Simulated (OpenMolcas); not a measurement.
# B3LYP/6-31G(d) (spherical functions) run of C3H5Cl (SMILES C/C=C/Cl)

We compute energy and gradient of C3H5Cl. 

Program for the calculation: OpenMolcas 26.06.

**What was measured.**

From NIST CCCBDB, for the gas: dipole moment 1.97 D.

How close the calculation comes is told below.

### Step 1. Starting point

The species is C3H5Cl (9 atoms), meant as a singlet with charge 0. As SMILES, `C/C=C/Cl`. The shape is that of a PBE0-D4/def2-TZVP optimisation.

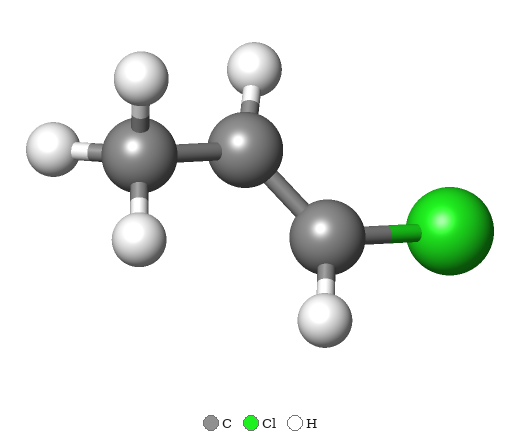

Viewed from a chosen angle; carbon grey, chlorine green, hydrogen white.

### Step 2. Energy and forces at B3LYP/6-31G(d) (spherical functions)

Input file run.inp:

```
* C3H5Cl Kohn-Sham DFT

&GATEWAY
  BasLib=$CurrDir
  BasisSet
  C.6-31Gs....
  C1 0.174030 1.081720 -0.481760 angstrom
  C2 0.079560 -0.394680 -0.311190 angstrom
  C3 -0.271700 -0.974230 0.824660 angstrom
  End of Basis
  BasisSet
  Cl.6-31Gs....
  Cl4 -0.380880 -2.682470 1.023190 angstrom
  End of Basis
  BasisSet
  H.6-31Gs....
  H5 -0.499480 1.426620 -1.272190 angstrom
  H6 -0.080490 1.611010 0.438130 angstrom
  H7 1.185800 1.376040 -0.776810 angstrom
  H8 0.312930 -1.019920 -1.168380 angstrom
  H9 -0.519780 -0.424080 1.724330 angstrom
  End of Basis

&SEWARD
  GridInput
  Grid=UltraFine
  End of Grid

&SCF
  KSDFT=B3LYP
  Thresholds=1e-10 1e-07 1e-07 1e-05
  PrOrbitals=1 1

&ALASKA
```

The basis set 6-31G* is read from a file made from the Basis Set Exchange's data (not shown).

On the command line:

```bash
$ export MOLCAS_MEM=1860
$ pymolcas run.inp > run.log
```

Standard output:

```text
--- Start Module: gateway ---
[...]
--- Stop Module: gateway /rc=_RC_ALL_IS_WELL_ ---
[...]
      Basis functions           70
[...]
--- Start Module: scf ---
[...]
       Convergence after  14 Iterations
[...]
::    Total KS-DFT energy                            -577.4989058486
[...]
      Total spin, S                                     0.0000000000
[...]
      Total electronic charge=   40.000000
      Total            charge=   -0.000000
[...]
      Dipole Moment (debye):
      Origin of the operator (angstrom)=   -0.1728   -1.2401    0.4618
                   X=  2.1656E-01               Y=  1.8763E+00               Z= -5.4572E-01           Total=  1.9660E+00
      Quadrupole Moment (debye*angstrom):
[...]
--- Stop Module: scf /rc=_RC_ALL_IS_WELL_ ---
[...]
--- Start Module: alaska ---
[...]
 *              Molecular gradients               *
 **************************************************
  Irreducible representation: a
 ------------------------------------------------------------------------------------------
                              X                       Y                       Z
 ------------------------------------------------------------------------------------------
  C1               -4.32235972039674E-04   -3.81059723117438E-03    1.12447378504132E-03
  C2               -1.92664292748645E-03    1.25581909425154E-03    6.63627104935927E-03
  C3                1.72001881513673E-03   -6.69742037481402E-03   -6.54708116473657E-03
  CL4               1.09321035343024E-03    1.38507139209203E-02   -2.29153899837886E-03
  H5                1.46556948438770E-03   -1.38687534089987E-03    1.72716691195385E-03
  H6                4.65660438877746E-04   -1.62264961377456E-03   -1.75105952851773E-03
  H7               -2.23898091131058E-03   -1.26975145817054E-03    6.34861116553531E-04
  H8               -5.09815970423544E-04    4.15628829280923E-04    1.77951903079343E-03
[...]
--- Stop Module: alaska /rc=_RC_ALL_IS_WELL_ ---
[...]
```

Run time: 38 s. Hardware: 1 thread of Intel Xeon Platinum 8259CL at 2.50GHz (Skylake/Cascade Lake), shared host; peak memory 0.42 GiB.

### Step 3. Summary of results

At B3LYP/6-31G* (spherical functions):

| quantity | value |
| --- | --- |
| total energy | -577.49891 Eh |
| dipole moment | 1.97 D |
| HOMO energy | -6.69 eV |
| LUMO energy | 0.32 eV |
| HOMO–LUMO gap | 7.01 eV |
| largest force on an atom | 0.724 eV/Å |

**Reading.** The largest force is 0.72 eV/Å: the shape isn't a stationary point for this species at this level. The measured dipole moment is 1.97 D (NIST CCCBDB); the computed value is within 0.01 D.
